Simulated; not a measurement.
# CH₄F₃NTi: a spread of methods and bases

How do the results and run time of CH₄F₃NTi respond when the settings are drawn wide?

Computed with an electronic-structure code, Gaussian basis. Level: the settings change from run to run.

## 1. The relaxed structure

The structure was relaxed beforehand with PBE0-D4 in a triple-zeta def2 set.

SMILES `C[NH][Ti]([F])([F])[F]`, 10 atoms, charge 0, spin multiplicity 1.

Atoms are counted from 1 here; the program's logs count them from 0.

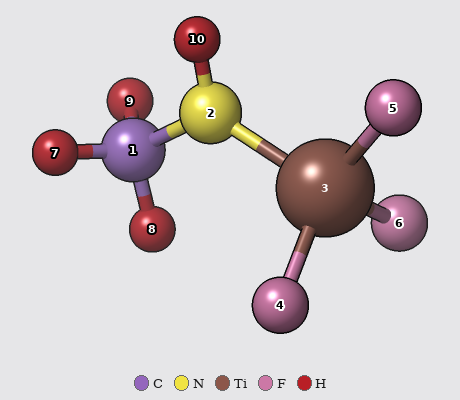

The geometry (carbon purple, nitrogen yellow, titanium brown, fluorine pink, hydrogen red); atoms are numbered from 1 in the order of the file.

Coordinates:

```xyz
10
CH4F3NTi
C    -0.0936   -1.1471    0.8940
N     0.6445   -0.1441    0.1581
Ti   -0.1107    1.1496   -0.9201
F    -1.0664    0.3419   -2.1636
F     1.2110    2.1018   -1.5705
F    -1.2359    2.0934    0.0570
H     0.1792   -2.1592    0.5782
H    -1.1657   -1.0285    0.7182
H     0.0725   -1.0582    1.9725
H     1.6482   -0.2007    0.2791
```

## 2. PBE-QIDH/6-31G

This run has multiplicity 3, high accuracy.

File in.yaml:

```yaml
crystal:
  periodic: [false, false, false]
  atoms:
    - {symbol: C, position_ang: [-0.093620, -1.147112, 0.894039]}
    - {symbol: N, position_ang: [0.644490, -0.144074, 0.158066]}
    - {symbol: Ti, position_ang: [-0.110667, 1.149590, -0.920091]}
    - {symbol: F, position_ang: [-1.066423, 0.341901, -2.163562]}
    - {symbol: F, position_ang: [1.211016, 2.101752, -1.570452]}
    - {symbol: F, position_ang: [-1.235936, 2.093413, 0.057050]}
    - {symbol: H, position_ang: [0.179180, -2.159248, 0.578190]}
    - {symbol: H, position_ang: [-1.165742, -1.028451, 0.718240]}
    - {symbol: H, position_ang: [0.072526, -1.058238, 1.972541]}
    - {symbol: H, position_ang: [1.648176, -0.200732, 0.279077]}
basis:
  gaussian: {orbitals: 6-31G}
magnetization: {spin_polarized: true, initial_magnetization: 2}
hamiltonian: {xc: {name: PBE-QIDH}}
accuracy: high
```

The run is started by

```console
> dft run in.yaml --threads 4 --pin off --events-out ev --progress --plain --max-ram 11315MiB
```

The log of the run:

```text
Functional definition: PBE-QIDH
  name "PBE-QIDH"
  cite "Brémond, Sancho-García, Pérez-Jiménez & Adamo, J. Chem. Phys. 141, 031101 (2014) doi:10.1063/1.4890314"
  cite "Perdew, Burke & Ernzerhof, Phys. Rev. Lett. 77, 3865 (1996) doi:10.1103/PhysRevLett.77.3865"
  parameter a = 3^(-1/3)
  parameter c = 1/3
  exchange = (1 - a)*pbe_x + a*exact_x
  correlation = (1 - c)*pbe_c + c*(mp2_os + mp2_ss)
2081 factors; integrals over basis functions are off by at most 5.7e-9 eV
mean field evaluation 1: about -33809.9241 eV, gradient 4.5e1 eV
mean field evaluation 2: about -33809.9352 eV, gradient 4.5e1 eV
mean field evaluation 4: about -33820.4386 eV, gradient 8.7e0 eV
mean field evaluation 8: about -33821.6472 eV, gradient 2.8e-1 eV
mean field evaluation 16: about -33821.6444 eV, gradient 9.6e-3 eV
mean field evaluation 32: about -33821.6444 eV, gradient 1.2e-5 eV
mean field evaluation 64: about -33821.4534 eV, gradient 5.1e-1 eV
mean field -33821.64439263 eV, -1242.9225062951 hartree, gradient 2.8e-8 eV, S^2 2.006210; 7 other end points of the search recorded, 0 dependent functions left out
10 core orbitals not correlated: weight in the atoms' cores, before any rotation towards them, 1.000 or more for the frozen orbitals, at most 0.000 for the correlated occupied ones
reference -33821.64439450 eV, -1242.9225063638 hartree; 24, 22 occupied and 48, 50 virtual orbitals, 2081 factors
second order -23.58945168 eV of doubles, -0.00000000 eV of singles
Total energy: -33829.50754506 eV, -1243.2114718170 hartree
```

Run time: 18 s. Hardware: 4 threads of Arm Neoverse V2, shared host; peak memory 0.6 GiB.

⟨S²⟩ 2.006.

## 3. rPW86-PBE/def2-mTZVPP

Options: relativity set to scalar.

Changes to in.yaml since step 2:

```diff
@@ -14,5 +14,3 @@
 basis:
-  gaussian: {orbitals: 6-31G}
-magnetization: {spin_polarized: true, initial_magnetization: 2}
-hamiltonian: {xc: {name: PBE-QIDH}}
-accuracy: high
+  gaussian: {orbitals: def2-mTZVPP}
+hamiltonian: {xc: {name: rPW86-PBE}, pseudopotentials: {relativity: scalar}}
```

Same command.

The log of the run:

```text
Functional definition: rPW86-PBE
  name "rPW86-PBE"
  cite "Murray, Lee & Langreth, J. Chem. Theory Comput. 5, 2754 (2009) doi:10.1021/ct900365q"
  cite "Perdew, Burke & Ernzerhof, Phys. Rev. Lett. 77, 3865 (1996) doi:10.1103/PhysRevLett.77.3865"
  parent pbe
  exchange = rpw86_x
  correlation = pbe_c
1368 factors; their error is unknown
mean field evaluation 1: about -33992.6142 eV, gradient 1.1e2 eV
mean field evaluation 2: about -33541.4205 eV, gradient 5.3e2 eV
mean field evaluation 4: about -34008.7030 eV, gradient 4.4e1 eV
mean field evaluation 8: about -34012.0178 eV, gradient 3.0e-1 eV
mean field evaluation 16: about -34012.0021 eV, gradient 1.8e-3 eV
mean field -34012.00209278 eV, -1249.9180227466 hartree, gradient 7.4e-5 eV, S^2 0.000000; 0 other end points of the search recorded, 0 dependent functions left out
reference -34012.00219163 eV, -1249.9180263793 hartree; 33, 33 occupied and 135, 135 virtual orbitals, 1368 factors
Total energy: -34012.00219163 eV, -1249.9180263793 hartree
Relativity: scalar
```

Run time: 5 s. Hardware: 4 threads of Arm Neoverse V2, shared host; peak memory 0.29 GiB.

## 4. r2SCAN0/def2-TZVPD

Options: coordinates scaled by 0.92, a grid of angular degree 47.

File in.yaml:

```yaml
crystal:
  periodic: [false, false, false]
  atoms:
    - {symbol: C, position_ang: [-0.086131, -1.055343, 0.822516]}
    - {symbol: N, position_ang: [0.592931, -0.132548, 0.145421]}
    - {symbol: Ti, position_ang: [-0.101814, 1.057623, -0.846484]}
    - {symbol: F, position_ang: [-0.981109, 0.314549, -1.990477]}
    - {symbol: F, position_ang: [1.114135, 1.933612, -1.444816]}
    - {symbol: F, position_ang: [-1.137061, 1.925940, 0.052486]}
    - {symbol: H, position_ang: [0.164846, -1.986508, 0.531935]}
    - {symbol: H, position_ang: [-1.072482, -0.946175, 0.660781]}
    - {symbol: H, position_ang: [0.066724, -0.973579, 1.814737]}
    - {symbol: H, position_ang: [1.516322, -0.184674, 0.256751]}
basis:
  gaussian: {orbitals: def2-TZVPD, final_grid: {core_spheres: 20, valence_spheres: 16, degree: 47}}
hamiltonian: {xc: {name: r2SCAN0}}
output: {forces: true}
```

Same command.

The log of the run:

```text
Functional definition: r2SCAN0
  name "r2SCAN0"
  cite "Bursch, Neugebauer, Ehlert & Grimme, J. Chem. Phys. 156, 134105 (2022) doi:10.1063/5.0086040"
  cite "Furness, Kaplan, Ning, Perdew & Sun, J. Phys. Chem. Lett. 11, 8208 (2020) doi:10.1021/acs.jpclett.0c02405"
  cite "Furness, Kaplan, Ning, Perdew & Sun, J. Phys. Chem. Lett. 11, 9248 (2020) doi:10.1021/acs.jpclett.0c03077"
  parent r2scan
  parameter a = 0.25
  parameter k0 = 0.174
  parameter k1 = 0.065
  parameter a1 = 4.9479
  exchange = (1 - a)*r2scan_x(k0 = k0, k1 = k1, a1 = a1) + a*exact_x
  correlation = r2scan_c
1638 factors; their error is unknown
mean field evaluation 1: about -33846.8014 eV, gradient 8.8e1 eV
mean field evaluation 2: about -33803.8579 eV, gradient 1.9e2 eV
mean field evaluation 4: about -33859.1458 eV, gradient 7.6e0 eV
mean field evaluation 8: about -33859.2496 eV, gradient 1.7e-1 eV
mean field evaluation 16: about -33859.3759 eV, gradient 4.3e-4 eV
mean field -33859.37586576 eV, -1244.3091123573 hartree, gradient 1.4e-5 eV, S^2 0.000000; 0 other end points of the search recorded, 0 dependent functions left out
the calculation of the forces begins
reference -33859.37588391 eV, -1244.3091130245 hartree; 33, 33 occupied and 245, 245 virtual orbitals, 1638 factors
Total energy: -33859.37588391 eV, -1244.3091130245 hartree
Atom 0 at    -0.086131    -1.055343     0.822516 Å, force    -0.525621    -0.920899     0.686876 eV/Å
Atom 1 at     0.592931    -0.132548     0.145421 Å, force     1.194421    -0.215123     0.260623 eV/Å
Atom 2 at    -0.101814     1.057623    -0.846484 Å, force     0.220857     0.167546    -0.118182 eV/Å
Atom 3 at    -0.981109     0.314549    -1.990477 Å, force    -3.638830    -3.093871    -4.787296 eV/Å
Atom 4 at     1.114135     1.933612    -1.444816 Å, force     5.163289     3.781742    -2.589403 eV/Å
Atom 5 at    -1.137061     1.925940     0.052486 Å, force    -4.292286     3.642253     3.752156 eV/Å
Atom 6 at     0.164846    -1.986508     0.531935 Å, force     0.735794    -3.532980    -0.906114 eV/Å
Atom 7 at    -1.072482    -0.946175     0.660781 Å, force    -3.725199     0.194355    -0.438195 eV/Å
Atom 8 at     0.066724    -0.973579     1.814737 Å, force     0.384186     0.105382     3.697609 eV/Å
Atom 9 at     1.516322    -0.184674     0.256751 Å, force     4.483389    -0.128405     0.441925 eV/Å
Dipole moment:     0.274095    -0.368187     0.311643 e Å
```

Run time: 14 s. Hardware: 4 threads of Arm Neoverse V2, shared host; peak memory 1.1 GiB.

Largest force 6.904 eV/Å, dipole 2.66 D.

## 5. SPW92/cc-pVDZ

This run has charge -1, multiplicity 2.

File in.yaml:

```yaml
crystal:
  periodic: [false, false, false]
  atoms:
    - {symbol: C, position_ang: [-0.093620, -1.147112, 0.894039]}
    - {symbol: N, position_ang: [0.644490, -0.144074, 0.158066]}
    - {symbol: Ti, position_ang: [-0.110667, 1.149590, -0.920091]}
    - {symbol: F, position_ang: [-1.066423, 0.341901, -2.163562]}
    - {symbol: F, position_ang: [1.211016, 2.101752, -1.570452]}
    - {symbol: F, position_ang: [-1.235936, 2.093413, 0.057050]}
    - {symbol: H, position_ang: [0.179180, -2.159248, 0.578190]}
    - {symbol: H, position_ang: [-1.165742, -1.028451, 0.718240]}
    - {symbol: H, position_ang: [0.072526, -1.058238, 1.972541]}
    - {symbol: H, position_ang: [1.648176, -0.200732, 0.279077]}
basis:
  gaussian: {orbitals: cc-pVDZ}
total_charge: -1
magnetization: {spin_polarized: true, initial_magnetization: 1}
hamiltonian: {xc: {name: SPW92}}
output: {forces: true}
```

The command is unchanged.

The log of the run:

```text
Functional definition: SPW92
  name "SPW92"
  cite "Dirac, Proc. Camb. Phil. Soc. 26, 376 (1930) doi:10.1017/S0305004100016108"
  cite "Slater, Phys. Rev. 81, 385 (1951) doi:10.1103/PhysRev.81.385"
  cite "Perdew & Wang, Phys. Rev. B 45, 13244 (1992) doi:10.1103/PhysRevB.45.13244"
  exchange = slater_x
  correlation = pw_c
1483 factors; their error is unknown
mean field evaluation 1: about -33728.7459 eV, gradient 4.2e1 eV
mean field evaluation 2: about -33654.5454 eV, gradient 1.1e2 eV
mean field evaluation 4: about -33732.4596 eV, gradient 3.1e1 eV
mean field evaluation 8: about -33736.9419 eV, gradient 2.1e0 eV
mean field evaluation 16: about -33736.9291 eV, gradient 8.9e-3 eV
mean field evaluation 32: about -33736.3439 eV, gradient 6.5e0 eV
mean field evaluation 64: about -33736.1556 eV, gradient 2.8e0 eV
mean field -33736.92906036 eV, -1239.8092752563 hartree, gradient 2.1e-5 eV, S^2 0.751319; 6 other end points of the search recorded, 0 dependent functions left out
the calculation of the forces begins
reference -33736.92911676 eV, -1239.8092773292 hartree; 34, 33 occupied and 99, 100 virtual orbitals, 1483 factors
Total energy: -33736.92911676 eV, -1239.8092773292 hartree
Atom 0 at    -0.093620    -1.147112     0.894039 Å, force     0.909759     0.874779    -0.622691 eV/Å
Atom 1 at     0.644490    -0.144074     0.158066 Å, force    -1.254121    -0.054094    -0.050924 eV/Å
Atom 2 at    -0.110667     1.149590    -0.920091 Å, force    -0.400424    -0.955092     0.720719 eV/Å
Atom 3 at    -1.066423     0.341901    -2.163562 Å, force    -0.716211    -0.461690    -1.034803 eV/Å
Atom 4 at     1.211016     2.101752    -1.570452 Å, force     1.442236     0.773461    -0.499930 eV/Å
Atom 5 at    -1.235936     2.093413     0.057050 Å, force    -0.843199     0.842221     0.617508 eV/Å
Atom 6 at     0.179180    -2.159248     0.578190 Å, force     0.166018    -0.903166    -0.176487 eV/Å
Atom 7 at    -1.165742    -1.028451     0.718240 Å, force    -0.679178     0.133120    -0.156716 eV/Å
Atom 8 at     0.072526    -1.058238     1.972541 Å, force     0.081654    -0.027416     0.929596 eV/Å
Atom 9 at     1.648176    -0.200732     0.279077 Å, force     1.293468    -0.222125     0.273728 eV/Å
Dipole moment:    -0.165884    -0.141189     0.098932 e Å
```

Run time: 5.5 s. Hardware: 4 threads of Arm Neoverse V2, shared host; peak memory 0.39 GiB.

Largest force 1.711 eV/Å, ⟨S²⟩ 0.751.

[end of part 1 of 2]
